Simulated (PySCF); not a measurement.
**MP2/STO-3G run of C2H4 (ethylene)**

Aim: the vertical ionisation energy of C2H4 (ethylene) at MP2/STO-3G, from 2 runs. Input form: a Python script.

The calculation is run with PySCF 2.14.0.

4 further runs of the same task are left out: 4 set aside as unsound or not needed.

**What was measured.**

From NIST CCCBDB, for the gas: vertical ionisation energy 10.68 eV.

The runs below are set against these values where they give the same quantity.

**1. The molecule**

C2H4 has 6 atoms, charge 0, and is taken as a singlet. As SMILES, `C=C`. Geometry: relaxed at PBE0-D4/def2-TZVP.

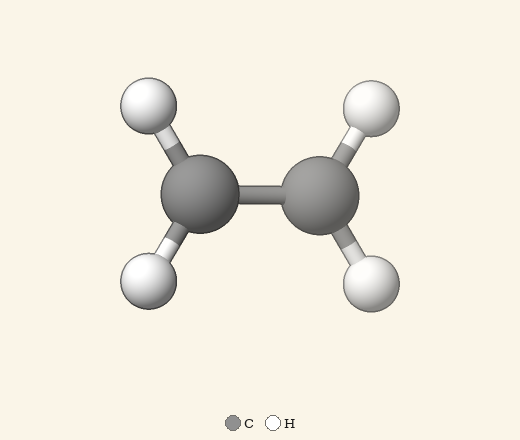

The structure, seen from a chosen angle (carbon grey, hydrogen white).

**2. The energy at MP2/STO-3G**

input.py reads:

```python
from pyscf import gto, mp

mol = gto.Mole()
mol.atom = '''
C     -0.165238    -1.209311    -0.269891
C      0.165332     1.209311     0.269872
H      0.060433    -2.669692     1.150730
H     -0.675464    -1.831334    -2.155233
H     -0.060641     2.669692    -1.150673
H      0.675596     1.831315     2.155195
'''
mol.unit = 'bohr'
mol.max_memory = 1860
mol.basis = 'sto-3g'
mol.verbose = 3
mol.build()

mf = mol.RHF()
mf.conv_tol = 1e-10
mf.kernel()
if not mf.converged:
    mf = mf.newton().run(mf.mo_coeff, mf.mo_occ)

pt = mp.MP2(mf, frozen=2).run()
e_tot = pt.e_tot
print('Final energy', e_tot)
```

The run is started by

```sh
$ OMP_NUM_THREADS=1 python input.py
```

The program printed:

```text
converged SCF energy = -77.0734365909576
E(RMP2) = -77.1942045745713  E_corr = -0.120767983613683
E(SCS-RMP2) = -77.204894303159  E_corr = -0.131457712201354
Final energy -77.19420457457133
```

It took 0.76 s on 1 thread of Arm Neoverse V1, shared host; peak memory 0.12 GiB.

**3. The doublet cation, same level**

calc.py reads:

```python
from pyscf import gto, mp

system = gto.M(
    atom='''
C     -0.165238    -1.209311    -0.269891
C      0.165332     1.209311     0.269872
H      0.060433    -2.669692     1.150730
H     -0.675464    -1.831334    -2.155233
H     -0.060641     2.669692    -1.150673
H      0.675596     1.831315     2.155195
''',
    unit='bohr',
    max_memory=1860,
    verbose=3,
    charge=1,
    basis='sto-3g',
    spin=1,
)

myscf = system.UHF()
myscf.conv_tol = 1e-10
myscf.kernel()
if not myscf.converged:
    myscf = myscf.newton().run(myscf.mo_coeff, myscf.mo_occ)

pt = mp.MP2(myscf, frozen=2).run()
etot = pt.e_tot
print(f'total energy: {etot:.8f} hartree')
```

The run is started by

```sh
$ OMP_NUM_THREADS=1 python calc.py
```

The program printed:

```text
converged SCF energy = -76.7824404666449  <S^2> = 0.7539983  2S+1 = 2.0039943
E(UMP2) = -76.8650105136564  E_corr = -0.0825700470115676
E(SCS-UMP2) = -76.8724843207383  E_corr = -0.0900438540934742
total energy: -76.86501051 hartree
```

Wall time 0.78 s (1 thread of Arm Neoverse V1, shared host); peak memory 0.12 GiB.

**4. Results**

At MP2/STO-3G, 2 core orbitals frozen:

| quantity | value |
| --- | --- |
| singlet C2H4: total energy | -77.19420 Eh |
| singlet C2H4: dipole moment (Hartree–Fock density) | 0.00 D |
| singlet C2H4: HOMO energy (Hartree–Fock orbitals) | -8.95 eV |
| singlet C2H4: LUMO energy (Hartree–Fock orbitals) | 8.78 eV |
| singlet C2H4: HOMO–LUMO gap (Hartree–Fock orbitals) | 17.73 eV |
| singlet C2H4: correlation energy (2 core orbitals frozen) | -120.8 mEh |
| doublet cation: total energy | -76.86501 Eh |
| doublet cation: HOMO energy (Hartree–Fock orbitals) (highest over α and β) | -20.89 eV |
| doublet cation: LUMO energy (Hartree–Fock orbitals) (lowest over α and β) | -6.88 eV |
| doublet cation: correlation energy (2 core orbitals frozen) | -82.6 mEh |
| doublet cation: ⟨S²⟩ of the reference determinant | 0.754 |
| vertical ionisation energy (to the doublet cation) | 8.958 eV |

In words: Removing an electron at fixed nuclei costs 8.96 eV (207 kcal/mol). The measured vertical value is 10.68 eV (NIST CCCBDB): this level is 1.72 eV (16 %) too low. In a minimal basis such a difference can be off by several eV, whatever the method. Mulliken charges (doublet cation) of the mean-field density run from +0.08 on C1 to +0.21 on H3.
